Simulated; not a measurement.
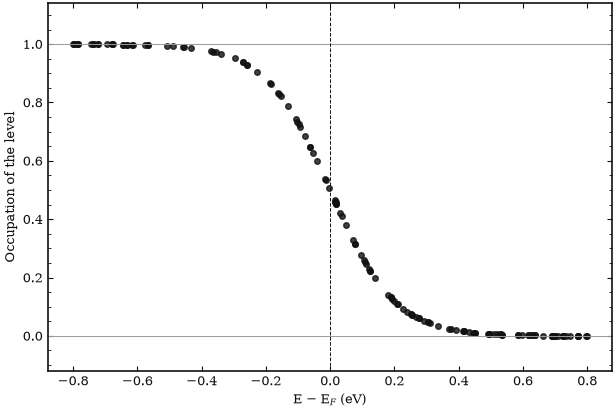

Occupations of the one-electron levels of the k mesh against their energy, from a run on LiFeN, space group P-6m2, 6 atoms in the cell, with the program.

Which smearing scheme was used (Fermi-Dirac, Gaussian, Methfessel-Paxton or cold), and about what width?

Fermi-Dirac smearing with a width of 0.1 eV. The occupations stay between 0 and 1 and have long exponential tails; the slope at the Fermi level is 1/(4 × width).

Time and hardware: the run behind this (6 atoms in its input) took 23 s of wall time on one thread of Intel Xeon 6975P-C (Granite Rapids). The host was shared, and the program was a development build.
